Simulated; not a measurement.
# The substitutional impurity I_C in SiC (P6_3mc) at charge −1, part 2 of 2

How does the lattice of SiC (P6_3mc) respond to I_C at charge −1, and which states lie at the filling edge? The model is a cell of 108 host atoms with 1 C taken out and 1 I put in.

Plane-wave PAW DFT, r2SCAN; relaxation and single points of a defect supercell at fixed charge in a uniform background.

So far. Step 2 (Relaxing the atoms, r2SCAN): Among the atoms that came to bonding distance: Si89–Si17 2.57 Å (from 3.08); Si89–Si77 2.55 Å (from 3.08); Si53–Si5 2.54 Å (from 3.08).

## Step 3: Single point on the relaxed structure

Level of this step: plane-wave PAW DFT, r2SCAN; single point of a charged defect supercell on the structure relaxed with r2SCAN; PAW set soft_1.

Defect states can disperse in a cell of this size, so the energy is taken again at a 2×2×2 shifted mesh, on the relaxed structure. This run also reports how far each state near the gap is spread, and the spin density at the nuclei.

The sampling is now a 2×2×2 shifted mesh.

qm1_M2.point/input.yaml reads:

```yaml
crystal:
  checkpoint: "../qm1_M2.relax.run"
  host: checkpoint
total_charge: -1
basis:
  ecutwfc: 500
  xc_grid: 2
hamiltonian:
  xc: r2scan
  pseudopotentials: { kind: paw, paw: { folder: soft_1 } }
kpoints:
  mp_grid: { grid: [2, 2, 2], shift: [0.5, 0.5, 0.5] }
magnetization:
  spin_polarized: true
  initial_magnetization: 2
  spin_locking: { lock_magnetization: hard }
scf:
  occupations: { method: fermi_dirac, width: 0.01 }
  max_iter: 60
output:
  forces: true
  eigenvalues: true
  charged_corrections:
    epsilon: [7.09, 7.09, 7.35]
    static_epsilon: [10.43, 10.43, 10.95]
    defect_position: [0.555556, 0.444444, 0.541528]
  eigenstates: { localisation: true }
  populations: true
  efg: {}
checkpoint:
  read: "../qm1_M2.relax.run"
  write: "../qm1_M2.point.run"
  compress: false
  write_wavefunctions: false
  write_every: 100000
```

Launch:

```sh
dft run input.yaml --threads 4 --pin off --max-ram 15073MiB --backend cpu --events-out ev --progress --plain --runs-dir out
```

Numbers of over 12 decimals in the logs are rounded to 6 here.

The log of the run:

```text
[...]
crystal.checkpoint: the structure is that of <dir>, a `relax` run, at its step 16: its result, under r2scan at a charge of -1 e; 108 atoms read, 0 with a starting moment; crystal.structure_sha256 for this input is
I: output.efg is read without spin–orbit coupling, which moves field gradients at and beside such atoms by some per cent and up to a factor of two; PAW files take it under magnetization.noncollinear and magnetization.spin_orbit
[...]
Crystal: 108 atoms, lattice volume = 1116.095 Å³
Basis set: ecut = 500 eV, 28399 PW (Γ), exchange–correlation on 144×144×240 points (8 copies of the dense FFT grid, shifted against one another)
Bands: 332, of which v1, the nominal top of the filled ones, is band 223 counted from 1 (222 counted from 0)
Symmetry: 1 space group operations
[...]
k-points: 4 of 8 (time reversal used)
[...]
Stability of the state it starts from, as read at its close in the collinear treatment: not read, because the mixer in use, unlike msr1, does not test its closes by its own steps (another_mixer); its run was given moments
Starting moments: Σ|m| = 2 μB on 108 of 108 sites; this step starts from the density that it was given
[...]
SCF iter  13: F=-55384.786703 eV  HF=-55384.786703 eV  |F-HF|=1.16e-9  |Δ(HF+E_count)|=   1.63e-8  Δρ=4.63e-7 (↑4.63e-7 ↓4.09e-7)  dr2=8.84e-9  dr2_τ=2.25e-11  dr2_m=1.92e-10  M=2.000 μB ∫|m|=3.019 μB  ethr=9.01e-12  ⟨swp⟩=4.0  Hψ=6478  notcnv=0
SCF 1 converged in 13 iterations: F = -55384.786703 eV  dr2 = 8.84e-9
[...]
this state was not tested for a lower state beside it, because the mixer in use, unlike msr1, does not test its closes by its own steps (another_mixer; see scf.mixing.algorithm and scf.lower_state_search)
SCF converged after 13 iterations
Magnetization: 2.0000 μB (224.0000 up, 222.0000 down)
Absolute magnetization: 3.0267 μB (∫|ρ↑−ρ↓|, with the PAW one-centre terms)
[...]
Per-site moments (μB) at R_I (Å): [(0.000436616, 0.774394), (0.00582332, 0.766607), (0.00242661, 0.773901), [... 105 left out ...]
Free energy (F): -55384.786703 eV
[...]
Internal energy: -55384.785580 eV  (E = F + TS)
E sigma→0 (E₀):  -55384.786142 eV
Entropy (-TS):   -0.001123 eV (-0.010 meV/atom)
Fermi energy:    12.371618 (↑ 12.444876, ↓ 12.015246) eV
[...]
--- Forces (eV/Å), atoms counted from 1 ---
  atom   1  Si     0.06028205    -0.01474186    -0.04817180
  atom   2  Si    -0.18080706     0.15289933     0.24425098
  [... 8 atoms left out ...]
  atom  11  C     -0.06268585     0.07339341    -0.12330228
  [... 35 atoms left out ...]
  atom  47  C      0.00428179     0.03555419    -0.13687839
  [... 3 atoms left out ...]
  atom  51  Si     0.01186738     0.01892635     0.14442141
  [... 1 atom left out ...]
  atom  53  Si     0.07398918    -0.07816815     0.13080380
  [... 5 atoms left out ...]
  atom  59  I      0.07640511    -0.01286558     0.08063715
  [... 11 atoms left out ...]
  atom  71  C     -0.20809727    -0.08549959     0.02687409
  [... 17 atoms left out ...]
  atom  89  Si     0.13274437    -0.06011719     0.15764234
  [... 5 atoms left out ...]
  atom  95  C      0.05299461    -0.04265206    -0.15222478
  [... 5 atoms left out ...]
  atom 101  Si     0.09405632     0.56720180    -0.01081969
  [... 5 atoms left out ...]
  atom 107  C      0.04424873    -0.07394770    -0.02180809
  [... 1 atom left out ...]
  max |Σ_I F_I| component: 1.82e-2 eV/Å
--- PAW observables at the nuclei: V_zz in 10²¹ V/m², potentials from the cell's mean, atoms counted from 1 ---
  [... 20 lines on atoms farther from the defect left out ...]
  atom  11  C  V_zz =    +0.936653   η = 0.8587   by run symmetry: allowed
            electrostatic potential = -419.048834 V   contact ρ = 865.907615 e/Å³   contact ρ_s (e/Å³): all electrons +0.473226, valence +0.481474
  [... 70 lines on atoms farther from the defect left out ...]
  atom  47  C  V_zz =    -0.759579   η = 0.9997   by run symmetry: allowed
[...]
atom  51  Si V_zz =    +4.888761   η = 0.0284   by run symmetry: allowed
[...]
atom  53  Si V_zz =    +4.025507   η = 0.1338   by run symmetry: allowed
[...]
atom  59  I  V_zz =   -12.463590   η = 0.9962   by run symmetry: allowed
[...]
atom  71  C  V_zz =    -0.757206   η = 0.8737   by run symmetry: allowed
[...]
atom  89  Si V_zz =    +3.527707   η = 0.1153   by run symmetry: allowed
[...]
atom  95  C  V_zz =    +0.763725   η = 0.9760   by run symmetry: allowed
[...]
atom 101  Si V_zz =    +6.878718   η = 0.0631   by run symmetry: allowed
[...]
atom 107  C  V_zz =    +0.786881   η = 0.8757   by run symmetry: allowed
[...]
F Makov-Payne    = n/a  (the rows are of the electrons' constant alone; dft place-levels tells what screens the charge)
[...]
--- Band table (eV; the first three rows and the last of 8) ---
[...]
[... further k-points left out ...]
--- Löwdin populations: 108 sites ---
  site symbol       q [e]    m [muB]
     0     Si      2.9408     0.0008
     1     Si      2.9508     0.0209
  [... 8 atoms left out ...]
    10      C      5.0004     0.0588
  [... 35 atoms left out ...]
    46      C      4.9984     0.0560
  [... 3 atoms left out ...]
    50     Si      3.1799    -0.1933
  [... 1 atom left out ...]
    52     Si      3.2014     0.2822
  [... 5 atoms left out ...]
    58      I     16.4018     0.0670
  [... 11 atoms left out ...]
    70      C      4.9888     0.0271
  [... 17 atoms left out ...]
    88     Si      3.2126     0.3192
  [... 5 atoms left out ...]
    94      C      4.9958     0.0600
  [... 5 atoms left out ...]
   100     Si      3.1372     0.1041
  [... 5 atoms left out ...]
   106      C      4.9880     0.0283
  [... 1 atom left out ...]
  spilling = 0.011084 (of n_electrons = 446.000000)
```

Wall time 3.9 min (4 threads of Intel Xeon 6975P-C (Granite Rapids), shared host); peak memory 9.4 GiB.

The column dr2 measures how far the density is from self-consistency, as an energy; F and HF (Harris–Foulkes) agree once it is small.

Under r2SCAN at a 2×2×2 shifted mesh the largest force component on this structure is 0.57 eV/Å, so it isn't at rest in these settings.

From eigenstates.tsv, first k-point; energies on the run's zero. The participation number counts the atoms that a state is spread over, of 108; bands count from 0.

```
spin  band  energy (eV)  occupation  participation  largest share on  share
down   216        9.118        1.00           61.2               C19   0.03
down   217        9.183        1.00           76.1               C67   0.03
down   218        9.226        1.00           72.3               C93   0.03
down   219        9.339        1.00           73.4               I59   0.04
down   220        9.470        1.00           51.2               I59   0.06
down   221       11.726        1.00           23.5              Si51   0.17
down   222       12.467        0.00           89.1              Si89   0.02
down   223       12.640        0.00           72.6              Si64   0.03
down   224       12.795        0.00           81.6              Si89   0.05
down   225       12.886        0.00           40.8              Si53   0.07
down   226       13.022        0.00           94.0             Si101   0.02
  up   217        9.168        1.00           76.2               C67   0.03
  up   218        9.211        1.00           71.3               C93   0.04
  up   219        9.318        1.00           71.8               I59   0.04
  up   220        9.441        1.00           63.0               I59   0.04
  up   221       11.364        1.00           25.4              Si53   0.11
  up   222       11.881        1.00           24.5              Si89   0.13
  up   223       12.475        0.05           74.1              Si88   0.03
  up   224       12.594        0.00           69.7              Si16   0.03
  up   225       12.783        0.00           61.4             Si101   0.05
  up   226       12.970        0.00           60.6              Si51   0.07
  up   227       13.049        0.00           71.6              Si51   0.04
```

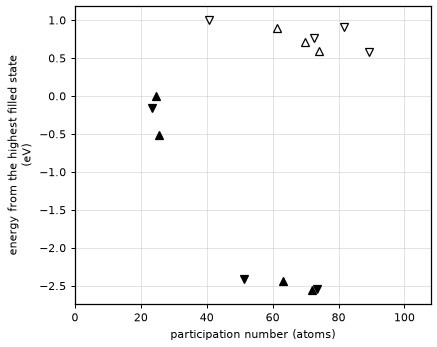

States next to the filling edge at the first k-point: energy against spread. Filled marks are occupied, open marks empty; triangles up and down are the spins.

Under r2SCAN at the first k-point of a 2×2×2 shifted mesh, the highest filled state is spin up, spread over 24 of 108 atoms, and the lowest empty one, 0.59 eV above it, is spin down, spread over 89 of 108 atoms.

Löwdin populations of the atoms near the centre, and their excess over far atoms of the same element, which can also hold differences between inequivalent host sites (the log counts sites from 0):

```
 atom  distance from the centre (Å)  electrons  excess
  I59                          0.08     16.402       -
Si101                          2.33      3.137   0.189
 Si89                          2.51      3.213   0.264
 Si51                          2.51      3.180   0.232
 Si53                          2.55      3.201   0.253
  C95                          3.11      4.996   0.008
  C47                          3.11      4.998   0.010
 C107                          3.13      4.988   0.000
```

The largest moments in the atoms' spheres: Si89 0.07, Si53 0.06, Si51 -0.04, C83 0.04, C95 0.03, C11 0.03 μB.

Contact couplings A = (2/3) μ0 ge μB gN μN ρs / (2S h), for each element's most abundant magnetic isotope:

```
atom  isotope  distance from the centre (Å)  contact spin density (e/Å³)  A (MHz)
 I59     127I                          0.08                         1.40     93.6
Si89     29Si                          2.51                         1.19    -78.0
Si53     29Si                          2.55                         1.02    -67.2
 C83      13C                          5.32                        0.479     39.9
 C11      13C                          3.13                        0.473     39.4
Si50     29Si                          3.17                        0.563    -37.1
 C47      13C                          3.11                        0.385     32.1
 C95      13C                          3.11                        0.375     31.2
Si51     29Si                          2.51                       -0.467     30.7
 C23      13C                          3.14                        0.366     30.5
```

From the caveats of place-levels on the r2SCAN run of this state at a 2×2×2 shifted mesh, each cut to its opening words:

- charge −1 (2 μB): it parts from the run at its places by a charge that spreads by about 3 Å along one vector (1.4 Å or more is wide), by its potential at epsilon [7.09, 7.09, [...]
- charge −1 (2 μB): its alignment with the host at atomic sites is doubtful: the mean over the far sites moves by -0.0722 eV from their farther parts to their nearer, more than [...]
- charge −1 (2 μB): the host's ions (past the first shell or, of a walk that freed a part, those that it held) aren't shown at rest: they stand up to 0.099 Å off their sites, 3.67 [...]
- charge −1 (2 μB): its sublattices stand up to 0.0547 Å off the host's, which by the two runs' forces adds about +0.06 eV to its energy against the host's, and moves the band [...]
- charge −1 (2 μB): its moments are held at its close (magnetization.spin_locking), by a field of 0.073 eV a Bohr magneton, and its energy and levels are of the state that this [...]
- charge −1 (2 μB): flagged: stability check not made

## Step 4: Outcome

```
charge                                                                 : −1
total moment                                                           : 2.00 μB, locked in the input
energy over the lowest state of this charge, uncorrected               : 0.14 eV
energy gained in the first finished relaxation of this state as set up : 24.51 eV, from the randomly displaced start
largest displacement from the ideal sites                              : 0.66 Å
neighbours of I59                                                      : Si 2.41, Si 2.49, Si 2.50, Si 2.52, C 3.06, C 3.07, C 3.11, C 3.11 Å
move of I59 off its site                                               : 0.08 Å
highest filled state at the first k-point                              : spin up, spread over 24 of 108 atoms
lowest empty state at the first k-point                                : 0.59 eV above it, spin down, spread over 89 of 108 atoms
```

What this shows: At charge −1 the cell relaxes by 24.51 eV from its start (a figure that depends in part on that start) in its first finished relaxation; after the last one (r2SCAN) atoms stand up to 0.66 Å from the ideal sites; at the first k-point the highest filled state is spread over 24 of 108 atoms and the lowest empty one lies 0.59 eV above it. place-levels (r2SCAN) holds charge −1 at 0 μB (lowest) and 2 μB (0.12 eV over the lowest), and puts (0/−1) at 2.56 eV (with band filling) above the valence top, with a gap of 2.37 eV. Another run of this charge, with another spin or start, lies 0.14 eV lower under r2SCAN at a 2×2×2 shifted mesh, a margin that sampling or further relaxation can turn. The energy fell by 24.507 eV from the randomly displaced start; against the sites as typed, Si53 ends farthest off, by 0.66 Å, once the mean shift is taken out. Under r2SCAN the spin or a carrier reads as spread out; as far as it is, those hyperfine couplings shrink as the cell grows and aren't those of a centre alone. Limits: r2SCAN makes the gap too small and tends to spread out bound carriers; spin–orbit coupling, which can matter with heavy atoms, is left out; force components of up to 0.57 eV/Å remain in a run at the final settings.

[Logs are printed without paths, hosts, clocks, repeated set-up lines and the standing remarks that a program may print on its own settings, such as how far it seeks lower states.]

[Hosts, paths, dates, database ids (printed as entryN), source tags and the programs' standing remarks are cut or masked in the printed files.]

[A defect's name tells the site on which it was built; relaxed atoms can leave that site.]

[For some hosts the program warned that the k-mesh of the response run may be too coarse for force constants and the static dielectric constant; such warnings are not shown here.]
